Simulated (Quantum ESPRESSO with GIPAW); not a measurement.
# Al2O3: which site gives which 27Al line?

The values are calculated: DFT, PBEsol, plane-wave PAW (pslibrary 1.0.0 recipes), scalar-relativistic, GIPAW shieldings (Quantum ESPRESSO with GIPAW, a patched development version). Shieldings are without the macroscopic shape term, which is common to all sites.

```
CELL_PARAMETERS angstrom
1.50084 0.86651 5.76671
-1.50084 0.86651 5.76671
0.00000 -1.73302 5.76671
ATOMIC_POSITIONS crystal
Al 0.30674 0.30674 0.30674
Al 0.80706 0.80706 0.80706
O 0.19349 0.19349 0.19349
O 0.41788 0.41788 0.41788
O 0.97183 0.97183 0.97183
```

The cell is a computed entry of the Materials Project; it need not be the form that is stable at ambient conditions.

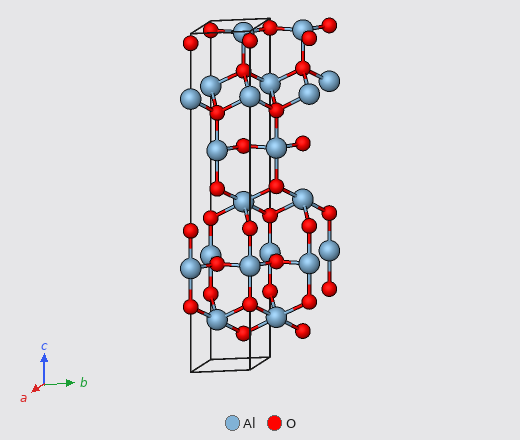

The structure (aluminium light blue, oxygen red). Bonds to atoms that aren't drawn are left out. 1×2×1 conventional cells are drawn. Some periodic images of atoms are drawn too.

The Al sites:

| site | atom no. | atoms in cell | site symmetry | surroundings | bonds (Å) |
| --- | --- | --- | --- | --- | --- |
| Al(1) | 1 | 1 | 3m | AlO5 | 1.73 to 1.96 |
| Al(2) | 2 | 1 | 3m | AlO6 | 1.96 to 1.98 |

The lines, in order of position:

| line | σ_iso (ppm) | relative area | span (ppm) | skew |
| --- | --- | --- | --- | --- |
| A | 535.2 | 1 | 3.3 | -1.00 |
| B | 495.6 | 1 | 94.4 | -1.00 |

Q: Assign the lines to the sites.

By the calculation: A is Al(2) (AlO6); B is Al(1) (AlO5). Shielding rises with the number of neighbours over these sites, the usual order.

Measured cost of this study's runs, whether or not they are used above (Al2O3, 5 atoms), all on 4 MPI ranks of Arm Neoverse V1, shared host:

| program | run | level | k-mesh | cutoff | wall time |
| --- | --- | --- | --- | --- | --- |
| Quantum ESPRESSO's pw.x | SCF | PBEsol | 6×6×6 | 55 Ry | 39 s |
| Quantum ESPRESSO's pw.x | SCF | PBEsol | 7×7×7 | 55 Ry | 2.4 min |
| Quantum ESPRESSO's gipaw.x | NMR shieldings | PBEsol | 7×7×7 | 55 Ry | 10 min |
| Quantum ESPRESSO's pw.x | relaxation of atoms | PBEsol | 6×6×6 | 50 Ry | 1.8 min |
| Quantum ESPRESSO's pw.x | SCF | PBEsol | 9×9×9 | 55 Ry | 3.8 min |
| Quantum ESPRESSO's gipaw.x | NMR shieldings | PBEsol | 9×9×9 | 55 Ry | 19 min |
| Quantum ESPRESSO's pw.x | SCF | PBE | 7×7×7 | 55 Ry | 84 s |
| Quantum ESPRESSO's gipaw.x | NMR shieldings | PBE | 7×7×7 | 55 Ry | 10 min |
| Quantum ESPRESSO's pw.x | SCF | PBEsol | 7×7×7 | 45 Ry | 65 s |
| Quantum ESPRESSO's gipaw.x | NMR shieldings | PBEsol | 7×7×7 | 45 Ry | 6.9 min |
| Quantum ESPRESSO's pw.x | SCF (altered settings) | PBEsol | 7×7×7 | 25 Ry | 15 s |
| Quantum ESPRESSO's gipaw.x | NMR shieldings (altered settings) | PBEsol | 7×7×7 | 25 Ry | 2.8 min |

Each time is that of one step. Some steps read the files of earlier runs, which need not all be listed here.

[Banner, clock, file and message-heading lines were taken out of the pw.x and gipaw.x logs.]

[Logs are printed without paths, hosts, clocks, repeated set-up lines and the standing remarks that a program may print on its own settings, such as how far it seeks lower states.]

[Hosts, paths, dates, database ids (printed as entryN), source tags and the programs' standing remarks are cut or masked in the printed files.]

[This study's Quantum ESPRESSO runs used a patched development version (8.0dev).]
